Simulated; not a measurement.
# How the atoms sit in Na₃ScF₆

Na₃ScF₆ (space group P2₁/c, No. 14), with a = 5.665 Å, b = 5.878 Å, c = 9.946 Å and β = 123.9°. Cell and atoms were relaxed with PBE.

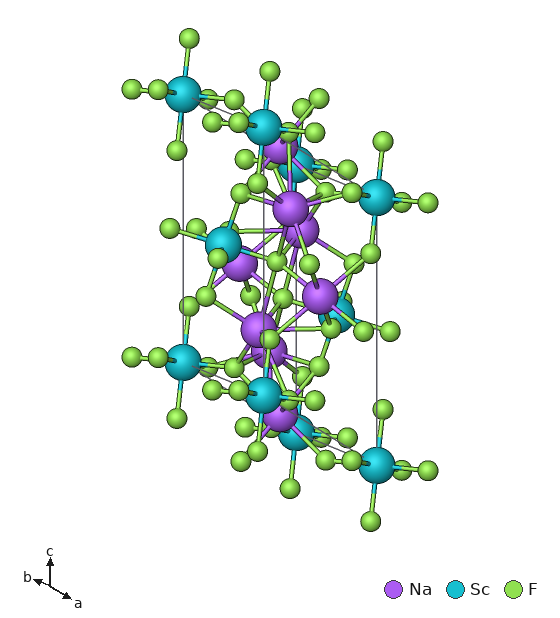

The frame is the conventional cell. Atoms beyond the cell are drawn where they complete the neighbours of those inside.

Of the 6 Na atoms in the cell, 4 have seven F neighbours, 2.33–2.83 Å away. The other 2 have six F neighbours, two at 2.26 Å and four at 2.35–2.40 Å, at the corners of a distorted octahedron. Each Sc has six F neighbours, 2.02–2.04 Å away, at the corners of an octahedron. No two ScF₆ octahedra have an atom in common. Taken together, the bonds run through the whole crystal in three dimensions.

The conventional cell holds 2 formula units in 274.9 Å³, which makes a density of 2.75 g/cm³. The structure is taken as given: this run doesn't tell whether it is the form that the compound takes at room conditions.

Run time: 97 s on 4 threads of Intel Xeon Platinum 8488C (Sapphire Rapids), shared host (cell relaxation, PBE, Na3ScF6, 20 atoms, k-mesh 6×5×4, cutoff 420 eV).
